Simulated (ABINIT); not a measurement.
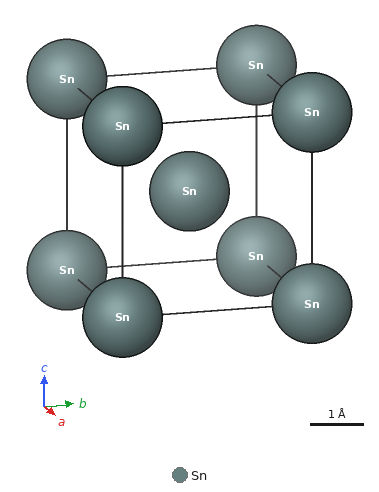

**Figure 1.** The structure as given in the input (spheres-only view of the cell 2 times as large as that of the calculation, set on its symmetry axes, seen slightly off an axis). An atom can appear more than once, as a periodic image.

## Run report: Sn, optical-spectrum calculation (part 1 of 2)

System: Sn (Im-3m, 1 atom in the cell).
Method: Kohn-Sham DFT of a periodic cell, PBEsol, PseudoDojo NC SR PBEsol v0.4.1 standard, no spin polarisation (ABINIT 10.8.3).

The structure derives from a Materials Project entry.

### Input file
```
ndtset 3

pp_dirpath "./"
pseudos "Sn.upf"

acell 3*1.0
rprim
    -3.5389376213     3.5389376213     3.5389376213
     3.5389376213    -3.5389376213     3.5389376213
     3.5389376213     3.5389376213    -3.5389376213
ntypat 1
znucl 50
natom 1
typat 1
chkprim 0
chksymtnons 0
tolsym 1.0e-6
xred
            0.0            0.0            0.0

ecut 36.0
ecutsm 0.5

ngkpt 12 12 12
nshiftk 2
shiftk
     0.2500000000     0.2500000000     0.2500000000
    -0.2500000000    -0.2500000000    -0.2500000000
istwfk *1

ixc -116133

occopt 7
tsmear 0.136 eV

nstep 80

iomode 3
prteig 0
prtebands 0

nband1 11
tolvrs1 1.0e-12
prtden1 1
prtwf1 0
kptopt1 1

iscf2 -3
getden2 1
nband2 23
nbdbuf2 4
tolwfr2 1.0e-12
nstep2 120
prtden2 0
kptopt2 1

optdriver3 8
wfk_task3 "wfk_optics_fullbz"
getwfk3 2
nband3 19
kptopt3 1
prtevk3 1
inclvkb3 2
```

### File optic.abi
```
&FILES
 ddkfile_1 = 'runo_DS3_1_EVK.nc',
 ddkfile_2 = 'runo_DS3_2_EVK.nc',
 ddkfile_3 = 'runo_DS3_3_EVK.nc',
 wfkfile = 'runo_DS3_WFK.nc'
/
&PARAMETERS
 broadening = 0.001837,
 domega = 0.002,
 maxomega = 0.8,
 scissor = 0.000000,
 tolerance = 0.002
/
&COMPUTATIONS
 num_lin_comp = 1,
 lin_comp = 11,
 num_nonlin_comp = 0
/
```

Machine: 1 thread of Arm Neoverse V2, 24 GiB of memory available, shared host.

Launch command:
```bash
abinit run.abi > log 2>&1
optic optic.abi > optic.log 2>&1
```

### The program's output
```
.Version 10.8.3 of ABINIT
 DATASET    1 : space group Im -3 m (#229); Bravais cI (body-center cubic)
================================================================================
 Values of the parameters that define the memory need for DATASET  1.
     intxc =       0    ionmov =       0      iscf =       7    lmnmax =       6
     lnmax =       6     mgfft =      36  mpssoang =       3    mqgrid =    3001
     natom =       1  nloc_mem =       1    nspden =       1   nspinor =       1
    nsppol =       1      nsym =      48    n1xccc =    2501    ntypat =       1
    occopt =       7   xclevel =       2
       mpw =        1865          nfft =       46656          nkpt =         112
================================================================================
================================================================================

 DATASET    2 : space group Im -3 m (#229); Bravais cI (body-center cubic)
================================================================================
 Values of the parameters that define the memory need for DATASET  2.
     intxc =       0    ionmov =       0      iscf =      -3    lmnmax =       6
     lnmax =       6     mgfft =      36  mpssoang =       3    mqgrid =    3001
     natom =       1  nloc_mem =       1    nspden =       1   nspinor =       1
    nsppol =       1      nsym =      48    n1xccc =    2501    ntypat =       1
    occopt =       7   xclevel =       2
       mpw =        1865          nfft =       46656          nkpt =         112
================================================================================
================================================================================

 DATASET    3 : space group Im -3 m (#229); Bravais cI (body-center cubic)
================================================================================
 Values of the parameters that define the memory need for DATASET  3.
     intxc =       0    ionmov =       0      iscf =       7    lmnmax =       6
     lnmax =       6     mgfft =      36  mpssoang =       3    mqgrid =    3001
     natom =       1  nloc_mem =       1    nspden =       1   nspinor =       1
    nsppol =       1      nsym =      48    n1xccc =    2501    ntypat =       1
    occopt =       7   xclevel =       2
       mpw =        1865          nfft =       46656          nkpt =         112
================================================================================
================================================================================

--------------------------------------------------------------------------------
------------- Echo of variables that govern the present computation ------------
--------------------------------------------------------------------------------
 -outvars: echo values of preprocessed input variables --------
            acell      1.0000000000E+00  1.0000000000E+00  1.0000000000E+00 Bohr
              amu      1.18710000E+02
          chkprim           0
      chksymtnons           0
             ecut      3.60000000E+01 Hartree
           ecutsm      5.00000000E-01 Hartree
           getden1          0
           getden2          1
           getden3          0
           getwfk1          0
           getwfk2          0
           getwfk3          2
             iscf1          7
             iscf2         -3
             iscf3          7
              ixc     -116133
           jdtset        1    2    3
                       outvar_i_n : Printing only first  50 k-points.
         kptrlatt       12    0   12      0   12   12    -12  -12    0
          kptrlen      8.49345029E+01
            natom           1
            nband1         11
            nband2         23
            nband3         19
           nbdbuf1          0
           nbdbuf2          4
           nbdbuf3          0
           ndtset           3
            ngfft          36      36      36
             nkpt         112
            nstep1         80
            nstep2        120
            nstep3         80
             nsym          48
           ntypat           1
                       prtocc : prtvol=0, do not print more k-points.
                       prtocc : prtvol=0, do not print more k-points.
                       prtocc : prtvol=0, do not print more k-points.
           occopt           7
        optdriver1          0
        optdriver2          0
        optdriver3          8
           prtden1          1
           prtden2          0
           prtden3          1
        prtebands           0
           prteig           0
           prtevk1          0
           prtevk2          0
           prtevk3          1
            prtwf1          0
            prtwf2          1
            prtwf3          1
            rprim     -3.5389376213E+00  3.5389376213E+00  3.5389376213E+00
                       3.5389376213E+00 -3.5389376213E+00  3.5389376213E+00
                       3.5389376213E+00  3.5389376213E+00 -3.5389376213E+00
           shiftk      5.00000000E-01  5.00000000E-01 -5.00000000E-01
          spgroup         229
           tolsym      1.00000000E-06
           tolvrs1     1.00000000E-12
           tolvrs2     0.00000000E+00
           tolvrs3     0.00000000E+00
           tolwfr1     0.00000000E+00
           tolwfr2     1.00000000E-12
           tolwfr3     0.00000000E+00
           tsmear      4.99790782E-03 Hartree
            typat      1
         wfk_task1          0
         wfk_task2          0
         wfk_task3          7
                       outvars : Printing only first  50 k-points.
            znucl       50.00000

================================================================================

 chkinp: Checking input parameters for consistency, jdtset=   1.

 chkinp: Checking input parameters for consistency, jdtset=   2.

 chkinp: Checking input parameters for consistency, jdtset=   3.

================================================================================
== DATASET  1 ==================================================================

--- !DatasetInfo
iteration_state: {dtset: 1, }
dimensions: {natom: 1, nkpt: 112, mband: 11, nsppol: 1, nspinor: 1, nspden: 1, mpw: 1865, }
cutoff_energies: {ecut:  36.0, pawecutdg:  -1.0, }
electrons: {nelect:   1.40000000E+01, charge:   0.00000000E+00, occopt:   7.00000000E+00, tsmear:   4.99790782E-03, }
meta: {optdriver: 0, ionmov: 0, optcell: 0, iscf: 7, paral_kgb: 0, }
...

 Real(R)+Recip(G) space primitive vectors, cartesian coordinates (Bohr,Bohr^-1):
 R(1)= -3.5389376  3.5389376  3.5389376  G(1)=  0.0000000  0.1412853  0.1412853
 R(2)=  3.5389376 -3.5389376  3.5389376  G(2)=  0.1412853  0.0000000  0.1412853
 R(3)=  3.5389376  3.5389376 -3.5389376  G(3)=  0.1412853  0.1412853  0.0000000
 Unit cell volume ucvol=  1.7728774E+02 bohr^3
 Angles (23,13,12)=  1.09471221E+02  1.09471221E+02  1.09471221E+02 degrees

 getcut: wavevector=  0.0000  0.0000  0.0000  ngfft=  36  36  36
         ecut(hartree)=     36.000   => boxcut(ratio)=   2.17447

--- Pseudopotential description ------------------------------------------------
- pspini: atom type   1  psp file is ./Sn.upf
  50.00000  14.00000  180301                  znucl, zion, pspdat
12 -116133 2 -1 1628                          pspcod,pspxc,lmax,lloc,mmax
     nproj     2     2     2

   4.54242013E+02                                ecore*ucvol(ha*bohr**3)
--------------------------------------------------------------------------------

================================================================================

--- !BeginCycle
iteration_state: {dtset: 1, }
solver: {iscf: 7, nstep: 80, nline: 4, wfoptalg: 0, }
tolerances: {tolvrs: 1.00E-12, }
...

     iter   Etot(hartree)      deltaE(h)  residm     vres2
 ETOT  1  -78.578092428526    -7.858E+01 5.269E-01 9.283E-01
 ETOT  2  -78.629445008866    -5.135E-02 1.859E-02 1.335E+00
 ETOT  3  -78.629596587905    -1.516E-04 3.903E-03 4.873E-01
 ETOT  4  -78.629676073975    -7.949E-05 1.845E-03 2.209E-03
 ETOT  5  -78.629676584257    -5.103E-07 9.723E-04 1.167E-05
 ETOT  6  -78.629676586606    -2.350E-09 6.341E-04 2.197E-08
 ETOT  7  -78.629676586607    -8.669E-13 4.103E-04 1.107E-08
 ETOT  8  -78.629676586612    -4.803E-12 2.207E-04 1.518E-13

 At SCF step    8       vres2   =  1.52E-13 < tolvrs=  1.00E-12 =>converged.

 Cartesian components of stress tensor (hartree/bohr^3)
  sigma(1 1)=  1.20491494E-05  sigma(3 2)=  0.00000000E+00
  sigma(2 2)=  1.20491494E-05  sigma(3 1)=  0.00000000E+00
  sigma(3 3)=  1.20491494E-05  sigma(2 1)=  0.00000000E+00
```

Run time: the ABINIT run behind this took 3.2 min of wall time on one thread of Arm Neoverse V2. The machine was shared with other jobs.
